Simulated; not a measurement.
# GaCu3W: what a guessed cell relaxes into, part 2 of 3

Aim: relax a trial structure of GaCu3W and see where it ends.

DFT PBE, scalar-relativistic, plane waves, PAW. Earlier steps stand in the parts before.

### 3 Rough relaxation on the coarse mesh

input.yaml

```yaml
crystal:
  lattice:
    - [3.96672285, 0.0, 0.0]
    - [0.0, 3.96672285, 0.0]
    - [0.0, 0.0, 3.96672285]
  atoms:
    - { symbol: Ga, position: [0.0, 0.0, 0.0] }
    - { symbol: Cu, position: [0.5, 0.0, 0.0] }
    - { symbol: Cu, position: [0.0, 0.5, 0.0] }
    - { symbol: Cu, position: [0.0, 0.0, 0.5] }
    - { symbol: W, position: [0.5, 0.5, 0.5] }
basis:
  ecutwfc: 420
kpoints:
  mp_grid: { grid: [4, 4, 4] }
hamiltonian:
  xc: pbe
scf:
  occupations: { method: gaussian, width: 0.1 }
  lower_state_search: "off"
output:
  forces: true
  stress: true
  eigenvalues: true
relax:
  adjacent_minimum: "off"
  f_tol: 0.04
  max_steps: 70
  cell: { stress_tol: 0.4 }
```

Command:

```bash
$ dft run input.yaml --threads 1 --pin off --max-ram 2560MiB --backend cpu --events-out ev --progress --plain --runs-dir out
```

Standard output:

```text
Warning: RAYON_NUM_THREADS=1 ignored (pool sized by the plan → 1); use --threads N
Engine: dft, x86_64-unknown-linux-gnu
Pseudopotentials: kind: paw
Pseudopotential: Ga, paw, valence charge 13, recommended cutoff 420 eV (normal), Ga.paw
Pseudopotential: Cu, paw, valence charge 19, recommended cutoff 420 eV (normal), Cu.paw
Pseudopotential: W, paw, valence charge 14, recommended cutoff 420 eV (normal), W.paw
Functional definition: PBE
  parameter kappa = 0.804
  parameter beta = 0.06672455060314922
  exchange = pbe_x(kappa = kappa, mu = beta*pi^2/3)
  correlation = pbe_c(beta = beta)
Crystal: 5 atoms, lattice volume = 62.416 Å³
Basis set: ecut = 420 eV, 1213 PW (Γ), exchange–correlation on 54×54×54 points (8 copies of the dense FFT grid, shifted against one another)
Bands: 51, of which v1, the nominal top of the filled ones, is band 42 counted from 1 (41 counted from 0)
Symmetry: 48 space group operations
Space group: Pm-3m (ITA 221), of the structure as read, at distance tolerance 4.0e-5 Å
k-points: 10 of 64
Non-local potential: Ga, projectors of the file, l = 0: 2, l = 1: 2, l = 2: 3, l = 3: 1
Non-local potential: Cu, projectors of the file, l = 0: 3, l = 1: 2, l = 2: 3, l = 3: 1
Non-local potential: W, projectors of the file, l = 0: 3, l = 1: 2, l = 2: 2, l = 3: 1
PAW form: soft (Blöchl's): semilocal exchange-correlation on the pseudo side does not see the compensation charge
PAW one-centre angular grid: Ga, 590 points (default); XC on 64 Gauss nodes
PAW one-centre angular grid: Cu, 590 points (default); XC on 64 Gauss nodes
PAW one-centre angular grid: W, 590 points (default); XC on 64 Gauss nodes
Initial density: superposition of atomic densities (neutral atoms: chi_scale 0, normalization atom), corrected by the library's trained network
Initial wavefunctions: pseudopotential atomic-orbital guess
Functional: x = pbe(κ = 0.804, μ = 0.2195149727645171), c = pbe(β = 0.06672455060314922)
SCF iter   1: F=—  HF=-34035.263568 eV  |F-HF|=—  |Δ(HF+E_count)|=         —  Δρ=6.46e-3  dr2=2.16e-2  ethr=1.77e-3  ⟨swp⟩=6.0  Hψ=1765  notcnv=0  defer=5
preconditioner: auto → Resta (q_TF=auto, 2.867 Å⁻¹)  ε∞=10.4  [insulator: Δε(μ)=0.142 eV  Ē_g=11.039 eV  σ=0.100 eV  W_gap=0.67  n_scr=26 (ndim 8)  ℏωp=33.9 eV  f_vac=0.000  D(μ)=3.07/eV (n_scr^D=26)  ε∞_Penn≈10.4]
SCF iter   2: F=—  HF=-34035.260446 eV  |F-HF|=—  |Δ(HF+E_count)|=   3.12e-3  Δρ=3.01e-3  dr2=4.61e-3  ethr=2.57e-5  ⟨swp⟩=2.0  Hψ=889  notcnv=0  defer=6
SCF iter   3: F=—  HF=-34035.259551 eV  |F-HF|=—  |Δ(HF+E_count)|=   8.95e-4  Δρ=1.57e-3  dr2=1.61e-3  ethr=5.49e-6  ⟨swp⟩=2.0  Hψ=736  notcnv=0  defer=6
SCF iter   4: F=—  HF=-34035.259087 eV  |F-HF|=—  |Δ(HF+E_count)|=   4.64e-4  Δρ=3.73e-4  dr2=1.34e-4  ethr=1.92e-6  ⟨swp⟩=2.0  Hψ=738  notcnv=0  defer=6
SCF iter   5: F=—  HF=-34035.259043 eV  |F-HF|=—  |Δ(HF+E_count)|=   4.37e-5  Δρ=1.43e-4  dr2=4.99e-6  ethr=1.60e-7  ⟨swp⟩=2.0  Hψ=749  notcnv=0  defer=6
SCF iter   6: F=—  HF=-34035.259075 eV  |F-HF|=—  |Δ(HF+E_count)|=   3.18e-5  Δρ=3.01e-5  dr2=4.76e-7  ethr=5.95e-9  ⟨swp⟩=2.5  Hψ=817  notcnv=0  defer=6
SCF iter   7: F=—  HF=-34035.259074 eV  |F-HF|=—  |Δ(HF+E_count)|=   5.29e-7  Δρ=1.55e-5  dr2=1.33e-7  ethr=1.19e-10  ⟨swp⟩=9.2  Hψ=2417  notcnv=0
SCF iter   8: F=-34035.259074 eV  HF=-34035.259074 eV  |F-HF|=1.54e-8  |Δ(HF+E_count)|=   3.08e-8  Δρ=7.11e-6  dr2=3.08e-8  ethr=1.19e-10  ⟨swp⟩=4.1  Hψ=1620  notcnv=0
SCF 1 converged in 8 iterations: F = -34035.259074 eV  dr2 = 3.08e-8
relax step   1: F+E_penalty+E_count = -34035.25907428 eV  Δ(F+E_penalty+E_count) = +0.000e0 eV  max|allowed force component| = 2.482e-29 eV/Å  Δτ_max = 0.0000 Å  P = +48.634 GPa  Ω = 62.416 Å³  (8 SCF iters, dr2 threshold 1.00e-7 eV, accepted)
Crystal: 5 atoms, lattice volume = 71.997 Å³
Basis set: ecut = 420 eV, 1365 PW (Γ), exchange–correlation on 54×54×54 points (8 copies of the dense FFT grid, shifted against one another)
Initial density: handed on by an earlier stage of this run
Initial wavefunctions: those handed on with the density
iter 1 solved again at ethr=9.46e-4 eV; its pass at ethr=3.10e-3 eV (dr2=7.95e-1 eV) is discarded
SCF iter   1: F=—  HF=-34037.134533 eV  |F-HF|=—  |Δ(HF+E_count)|=         —  Δρ=3.82e-2  dr2=7.94e-1  ethr=9.46e-4  ⟨swp⟩=1.8  Hψ=2835  notcnv=0
preconditioner: auto → Kerker (q_TF=auto, 2.799 Å⁻¹)  [metal: Δε(μ)=0.096 eV  Ē_g=10.107 eV  σ=0.100 eV  W_gap=0.50  n_scr=26 (ndim 8)  ℏωp=31.6 eV  f_vac=0.000  D(μ)=4.12/eV (n_scr^D=32)]
SCF iter   2: F=—  HF=-34037.003583 eV  |F-HF|=—  |Δ(HF+E_count)|=   1.31e-1  Δρ=7.95e-3  dr2=4.24e-2  ethr=9.45e-4  ⟨swp⟩=2.0  Hψ=775  notcnv=0
preconditioner: auto → Resta (q_TF=auto, 2.799 Å⁻¹)  ε∞=11.0  [insulator: Δε(μ)=0.107 eV  Ē_g=9.967 eV  σ=0.100 eV  W_gap=0.55  n_scr=26 (ndim 8)  ℏωp=31.6 eV  f_vac=0.000  D(μ)=3.98/eV (n_scr^D=32)  ε∞_Penn≈11.0]
SCF iter   3: F=—  HF=-34036.981446 eV  |F-HF|=—  |Δ(HF+E_count)|=   2.21e-2  Δρ=5.59e-3  dr2=2.41e-2  ethr=5.05e-5  ⟨swp⟩=2.0  Hψ=975  notcnv=0  defer=4
SCF iter   4: F=—  HF=-34036.978096 eV  |F-HF|=—  |Δ(HF+E_count)|=   3.35e-3  Δρ=2.02e-3  dr2=2.02e-3  ethr=2.87e-5  ⟨swp⟩=2.0  Hψ=712  notcnv=0  defer=4
SCF iter   5: F=—  HF=-34036.979817 eV  |F-HF|=—  |Δ(HF+E_count)|=   1.72e-3  Δρ=1.50e-3  dr2=1.03e-3  ethr=2.41e-6  ⟨swp⟩=3.0  Hψ=849  notcnv=0  defer=4
SCF iter   6: F=—  HF=-34036.979031 eV  |F-HF|=—  |Δ(HF+E_count)|=   7.85e-4  Δρ=2.09e-4  dr2=2.96e-5  ethr=1.23e-6  ⟨swp⟩=2.7  Hψ=723  notcnv=0  defer=4
SCF iter   7: F=—  HF=-34036.978998 eV  |F-HF|=—  |Δ(HF+E_count)|=   3.32e-5  Δρ=5.17e-5  dr2=2.91e-6  ethr=3.53e-8  ⟨swp⟩=2.0  Hψ=788  notcnv=0  defer=4
SCF iter   8: F=-34036.978998 eV  HF=-34036.978998 eV  |F-HF|=2.28e-7  |Δ(HF+E_count)|=   6.24e-8  Δρ=1.56e-5  dr2=2.82e-7  ethr=5.95e-10  ⟨swp⟩=9.1  Hψ=2450  notcnv=0
SCF 2 converged in 8 iterations: F = -34036.978998 eV  dr2 = 2.82e-7
relax step   2: F+E_penalty+E_count = -34036.97899756 eV  Δ(F+E_penalty+E_count) = -1.720e0 eV  max|allowed force component| = 1.020e-29 eV/Å  Δτ_max = 0.0000 Å  P = +13.306 GPa  Ω = 71.997 Å³  energy of the carried Pulay correction = -7.267e-3 eV  (8 SCF iters, dr2 threshold 5.00e-7 eV, accepted)
Crystal: 5 atoms, lattice volume = 76.405 Å³
Basis set: ecut = 420 eV, 1503 PW (Γ), exchange–correlation on 54×54×54 points (8 copies of the dense FFT grid, shifted against one another)
iter 1 solved again at ethr=1.64e-4 eV; its pass at ethr=3.10e-3 eV (dr2=1.38e-1 eV) is discarded
SCF iter   1: F=—  HF=-34037.230063 eV  |F-HF|=—  |Δ(HF+E_count)|=         —  Δρ=1.60e-2  dr2=1.41e-1  ethr=1.64e-4  ⟨swp⟩=2.0  Hψ=2528  notcnv=0
preconditioner: auto → Kerker (q_TF=auto, 2.772 Å⁻¹)  [metal: Δε(μ)=0.074 eV  Ē_g=9.566 eV  σ=0.100 eV  W_gap=0.40  n_scr=26 (ndim 8)  ℏωp=30.6 eV  f_vac=0.000  D(μ)=4.35/eV (n_scr^D=32)]
SCF iter   2: F=—  HF=-34037.207524 eV  |F-HF|=—  |Δ(HF+E_count)|=   2.25e-2  Δρ=3.33e-3  dr2=9.16e-3  ethr=1.64e-4  ⟨swp⟩=2.0  Hψ=806  notcnv=0
SCF iter   3: F=—  HF=-34037.203051 eV  |F-HF|=—  |Δ(HF+E_count)|=   4.47e-3  Δρ=2.65e-3  dr2=5.83e-3  ethr=1.09e-5  ⟨swp⟩=2.0  Hψ=796  notcnv=0
SCF iter   4: F=—  HF=-34037.201881 eV  |F-HF|=—  |Δ(HF+E_count)|=   1.17e-3  Δρ=7.55e-4  dr2=4.34e-4  ethr=6.94e-6  ⟨swp⟩=2.0  Hψ=687  notcnv=0
SCF iter   5: F=—  HF=-34037.202085 eV  |F-HF|=—  |Δ(HF+E_count)|=   2.03e-4  Δρ=6.54e-4  dr2=2.58e-4  ethr=5.17e-7  ⟨swp⟩=2.5  Hψ=843  notcnv=0
SCF iter   6: F=—  HF=-34037.201906 eV  |F-HF|=—  |Δ(HF+E_count)|=   1.79e-4  Δρ=1.16e-4  dr2=1.80e-5  ethr=3.07e-7  ⟨swp⟩=2.4  Hψ=714  notcnv=0
SCF iter   7: F=—  HF=-34037.201910 eV  |F-HF|=—  |Δ(HF+E_count)|=   4.80e-6  Δρ=3.33e-5  dr2=6.40e-7  ethr=2.14e-8  ⟨swp⟩=2.1  Hψ=891  notcnv=0
SCF iter   8: F=-34037.201910 eV  HF=-34037.201910 eV  |F-HF|=7.74e-8  |Δ(HF+E_count)|=   5.61e-7  Δρ=8.62e-6  dr2=9.54e-8  ethr=5.95e-10  ⟨swp⟩=7.3  Hψ=2268  notcnv=0
SCF 3 converged in 8 iterations: F = -34037.201910 eV  dr2 = 9.54e-8
relax step   3: F+E_penalty+E_count = -34037.20190984 eV  Δ(F+E_penalty+E_count) = -2.229e-1 eV  max|allowed force component| = 2.503e-29 eV/Å  Δτ_max = 0.0000 Å  P = +3.580 GPa  Ω = 76.405 Å³  energy of the carried Pulay correction = -1.028e-2 eV  (8 SCF iters, dr2 threshold 5.00e-7 eV, accepted)
[... 12 lines left out ...]
relax step   4: F+E_penalty+E_count = -34037.22226440 eV  Δ(F+E_penalty+E_count) = -2.035e-2 eV  max|allowed force component| = 1.049e-29 eV/Å  Δτ_max = 0.0000 Å  P = +0.388 GPa  Ω = 78.167 Å³  energy of the carried Pulay correction = -1.143e-2 eV  (7 SCF iters, dr2 threshold 5.00e-7 eV, accepted)
[... 13 lines left out ...]
relax step   5: F+E_penalty+E_count = -34037.24755062 eV  Δ(F+E_penalty+E_count) = -2.529e-2 eV  max|allowed force component| = 1.110e-29 eV/Å  Δτ_max = 0.0000 Å  P = +1.068 GPa  Ω = 78.167 Å³  stress off target by 1.07e0 GPa  SCF on the basis re-selected at this cell (its energy is not comparable with the rows above)  (8 SCF iters)
[... 11 lines left out ...]
relax step   6: F+E_penalty+E_count = -34037.24949794 eV  Δ(F+E_penalty+E_count) = -1.947e-3 eV  max|allowed force component| = 5.417e-30 eV/Å  Δτ_max = 0.0000 Å  P = +0.108 GPa  Ω = 78.796 Å³  energy of the carried Pulay correction = -3.495e-4 eV  (6 SCF iters, dr2 threshold 5.00e-7 eV, accepted)
iter 1 solved again at ethr=4.21e-8 eV; its pass at ethr=3.10e-3 eV (dr2=3.53e-5 eV) is discarded
SCF iter   1: F=—  HF=-34037.249679 eV  |F-HF|=—  |Δ(HF+E_count)|=         —  Δρ=3.23e-4  dr2=1.97e-6  ethr=4.21e-8  ⟨swp⟩=3.4  Hψ=3214  notcnv=0
preconditioner: auto → Kerker (q_TF=auto, 2.758 Å⁻¹)  [metal: Δε(μ)=0.062 eV  Ē_g=9.291 eV  σ=0.100 eV  W_gap=0.33  n_scr=26 (ndim 8)  ℏωp=30.2 eV  f_vac=0.000  D(μ)=4.50/eV (n_scr^D=32)]
SCF iter   2: F=—  HF=-34037.249873 eV  |F-HF|=—  |Δ(HF+E_count)|=   1.95e-4  Δρ=1.65e-4  dr2=6.77e-7  ethr=2.34e-9  ⟨swp⟩=1.9  Hψ=662  notcnv=0
SCF iter   3: F=—  HF=-34037.249950 eV  |F-HF|=—  |Δ(HF+E_count)|=   7.70e-5  Δρ=1.85e-5  dr2=8.70e-8  ethr=8.06e-10  ⟨swp⟩=2.0  Hψ=661  notcnv=0
SCF iter   4: F=—  HF=-34037.249951 eV  |F-HF|=—  |Δ(HF+E_count)|=   2.74e-7  Δρ=6.33e-6  dr2=1.11e-8  ethr=1.04e-10  ⟨swp⟩=2.0  Hψ=909  notcnv=0
iter 5 did not close the SCF: its close was put off for the readings that it lacked (scf_convergence_deferred on its scf_iter line)
SCF iter   5: F=-34037.249951 eV  HF=-34037.249951 eV  |F-HF|=1.07e-9  |Δ(HF+E_count)|=   8.38e-8  Δρ=1.24e-6  dr2=1.95e-9  ethr=1.32e-11  ⟨swp⟩=2.0  Hψ=680  notcnv=0
SCF iter   6: F=-34037.249951 eV  HF=-34037.249951 eV  |F-HF|=4.37e-10  |Δ(HF+E_count)|=  8.73e-11  Δρ=4.77e-7  dr2=3.44e-10  ethr=2.32e-12  ⟨swp⟩=2.9  Hψ=1802  notcnv=0
SCF 7 converged in 6 iterations: F = -34037.249951 eV  dr2 = 3.44e-10
relax step   7: F+E_penalty+E_count = -34037.24995062 eV  Δ(F+E_penalty+E_count) = -4.527e-4 eV  max|allowed force component| = 9.887e-30 eV/Å  Δτ_max = 0.0000 Å  P = +0.094 GPa  Ω = 78.796 Å³  stress off target by 9.44e-2 GPa  SCF on the basis re-selected at this cell (its energy is not comparable with the rows above)  (6 SCF iters)
basis re-selected at this cell: Δ(F+E_penalty+E_count) = -4.527e-4 eV, ΔP = -0.014 GPa vs the last step (what re-selecting the basis moved, of the pressure what is left beyond the Pulay correction that the steps carried, after the strain that the cell walked since its last selection, with what the two solves' SCF thresholds leave and, on support functions, any second-order correction that the steps lacked; it is no measure of the basis error at this ecutwfc). This SCF's stress stands 9.44e-2 GPa from its target on what of the cell is left free (relax.cell.stress_tol is 4.00e-1 GPa) and its largest allowed force component is 9.89e-30 eV/Å (relax.f_tol is 4.00e-2 eV/Å): within both
SCF converged after 6 iterations
Free energy (F): -34037.249951 eV
Harris-Foulkes:  -34037.249951 eV  (|F-HF|=4.37e-10)
Internal energy: -34037.227452 eV  (E = F + TS)
E sigma→0 (E₀):  -34037.238701 eV
Entropy (-TS):   -0.022499 eV (-4.500 meV/atom)
Fermi energy:    13.945565 eV
--- Per-component energies (eV) ---
  E_band       = -1446.351588
  E_kinetic    = 1457.652210
  E_local      = -17313.377906  (includes V_loc(G=0)·N_el)
  E_nonlocal   = 1596.212740
  E_hartree    = 7668.876534
  E_xc         = -600.945189
  E_vxc        = -638.299745  (∫ρ·V_xc dr)
  E_paw        = -15536.698387  (= ΣΔE_a)
  E_vpaw       = -1886.293959  (= ΣTr[D̂ρ^β])
  E_aug_tail   = 0.000610  (compensation charges beyond the density's cutoff)
  E_ewald      = -11308.948064
  E_smearing   = -0.022499  (= −TS)
  E_closure    = 0.000000  (closes the sum)
  Σ components = -34037.249951   (vs F -34037.249951, Δ=0.00e0)
--- Forces (eV/Å), atoms counted from 1 ---
  atom   1  Ga     0.00000000     0.00000000    -0.00000000
  atom   2  Cu    -0.00000000     0.00000000    -0.00000000
  atom   3  Cu     0.00000000    -0.00000000    -0.00000000
  atom   4  Cu    -0.00000000    -0.00000000    -0.00000000
  atom   5  W      0.00000000    -0.00000000     0.00000000
  max |Σ_I F_I| component: 1.13e-29 eV/Å
--- Stress (GPa, compression-positive) ---
        0.094358       0.000000      -0.000000
        0.000000       0.094358      -0.000000
       -0.000000      -0.000000       0.094358
  P = ⅓ Tr σ = 0.0944 GPa (0.944 kbar)
--- Band table (eV; the first three rows and the last of 10) ---
  k-point 0: bands = ["-99.0436", "-99.0425", "-99.0425", "-60.6781", "-56.6844", "-56.6844", "-56.6844", "-56.2865", "-56.2865", "-56.2865", "-56.2855", "-56.2855", "-56.2855", "-24.7986", "-24.7986", "-24.7986", "-1.5227", "-1.5227", "-1.2787", "-1.2787", "-1.2787", "3.6584", "8.6202", "9.9664", "9.9664", "10.0187", "10.0187", "10.0187", "10.9214", "10.9214", "10.9214", "10.9368", "10.9368", "11.2914", "11.2914", "11.2914", "11.5875", "12.4009", "12.4009", "12.4009", "13.2657", "13.2657", "14.6108", "14.6108", "14.6108", "16.0089", "18.7161", "18.7161", "20.8479", "20.8479", "20.8479"]
  k-point 1: bands = ["-99.0435", "-99.0427", "-99.0425", "-60.6781", "-56.6847", "-56.6844", "-56.6844", "-56.2865", "-56.2864", "-56.2864", "-56.2857", "-56.2857", "-56.2855", "-24.8012", "-24.7984", "-24.7984", "-1.5219", "-1.4760", "-1.2780", "-1.2712", "-1.2712", "4.0866", "8.5597", "9.8078", "10.0184", "10.0184", "10.1101", "10.2049", "10.2462", "10.7851", "10.7851", "10.8362", "10.9334", "11.0188", "11.0188", "11.2910", "11.2916", "11.4958", "12.7282", "12.7282", "13.2658", "13.9645", "14.5840", "14.9683", "14.9683", "16.8438", "17.6839", "18.8502", "19.5036", "19.5036", "20.8754"]
  k-point 2: bands = ["-99.0432", "-99.0430", "-99.0426", "-60.6780", "-56.6850", "-56.6844", "-56.6844", "-56.2866", "-56.2861", "-56.2861", "-56.2860", "-56.2860", "-56.2856", "-24.8038", "-24.7983", "-24.7983", "-1.5211", "-1.4295", "-1.2773", "-1.2638", "-1.2638", "4.7474", "7.6190", "9.8819", "10.0019", "10.0128", "10.0128", "10.2332", "10.4993", "10.4993", "10.5523", "10.7189", "10.8886", "11.0304", "11.1081", "11.1081", "11.2918", "11.3486", "12.6809", "12.6809", "13.2654", "14.2759", "14.5574", "15.9859", "15.9859", "16.9081", "17.1111", "17.5793", "17.8514", "17.8514", "22.2495"]
  k-point 9: bands = ["-99.0430", "-99.0430", "-99.0430", "-60.6779", "-56.6927", "-56.6812", "-56.6812", "-56.2897", "-56.2897", "-56.2897", "-56.2825", "-56.2825", "-56.2825", "-24.8027", "-24.8027", "-24.8027", "-1.3738", "-1.3738", "-1.2493", "-1.2493", "-1.2493", "6.8990", "8.1759", "8.1759", "8.1759", "9.8343", "10.2715", "10.2715", "10.2715", "10.6835", "10.6835", "10.6835", "11.1316", "11.1316", "11.4294", "11.4294", "11.4294", "12.1967", "12.1967", "12.1967", "13.1891", "13.1891", "13.1891", "14.7367", "14.7367", "15.6378", "16.5189", "16.5189", "16.5189", "25.8474", "25.8474"]
--- Relaxed structure (5 steps of the walk, 5 accepted, 2 SCFs on fresh bases) ---
  F+E_penalty+E_count = -34037.24995062 eV   max|allowed force component| = 9.887e-30 eV/Å   (the final SCF, on the basis selected at the relaxed cell)
  cell:  # Å, volume = 78.7960 Å³
    - [4.287144634049656, -5.2202435743988185e-54, -3.209883240645393e-35]
    - [-5.2202435743988185e-54, 4.287144634049656, 1.2839532962581572e-34]
    - [-5.456801509097168e-34, 3.851859888774472e-34, 4.287144634049656]
  atoms:
    - { symbol: Ga, position: [-1.4161049015878016e-36, -2.225307702498766e-36, -2.023007002280806e-37] }
    - { symbol: Cu, position: [0.5, -2.0230070021060063e-37, 8.092028009104822e-37] }
    - { symbol: Cu, position: [-1.456565041636025e-35, 0.5, 8.092028009104845e-37] }
    - { symbol: Cu, position: [-2.0634671423125756e-35, 1.395874831563544e-35, 0.5] }
    - { symbol: W, position: [0.5, 0.5, 0.5] }
```

Wall time 5.8 s (1 thread of AMD EPYC 9R45 (Zen 5), shared host); peak memory 0.46 GiB.

Step by step:

```
step  E - E(step 1) (eV/cell)  largest force component (eV/Å)  pressure (GPa)  volume (Å³)
   1                   0.0000                          0.0000           48.63        62.42
   2                  -1.7199                          0.0000           13.31        72.00
   3                  -1.9428                          0.0000            3.58        76.41
   4                  -1.9632                          0.0000            0.39        78.17
   5                  -1.9885                          0.0000            1.07        78.17
   6                  -1.9904                          0.0000            0.11        78.80
   7                  -1.9909                          0.0000            0.09        78.80
```

Step 1 is the start. Steps 5, 7 each repeat the geometry before them on a plane-wave basis chosen anew, so the energy can jump there without any move.

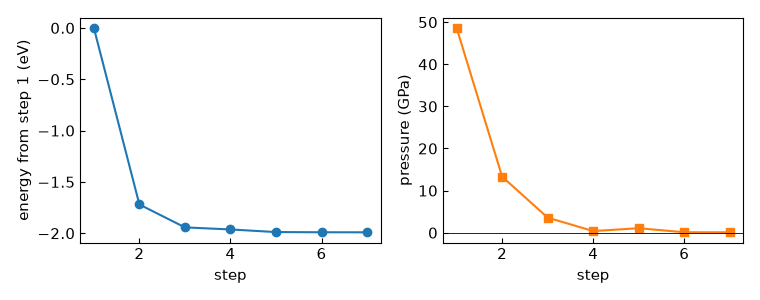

Energy and pressure along the relaxation.

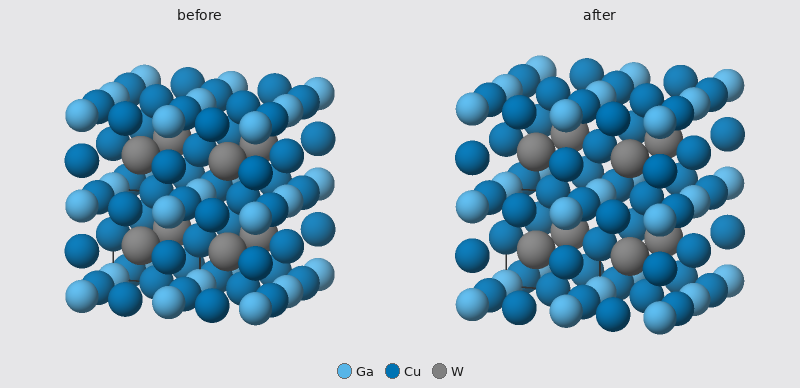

Before and after, at one scale.

|  | before | after | change |
| --- | --- | --- | --- |
| a (Å) | 3.967 | 4.287 | +8.1 % |
| b (Å) | 3.967 | 4.287 | +8.1 % |
| c (Å) | 3.967 | 4.287 | +8.1 % |
| volume (Å³/atom) | 12.48 | 15.76 | +26.2 % |
| shortest distance (Å) | 1.983 | 2.144 | +8.1 % |
| space group (0.01 Å) | Pm-3m | Pm-3m | same |

The run keeps the 48 symmetry operations of the start, so it could not have lowered the symmetry.

[end of part 2 of 3]
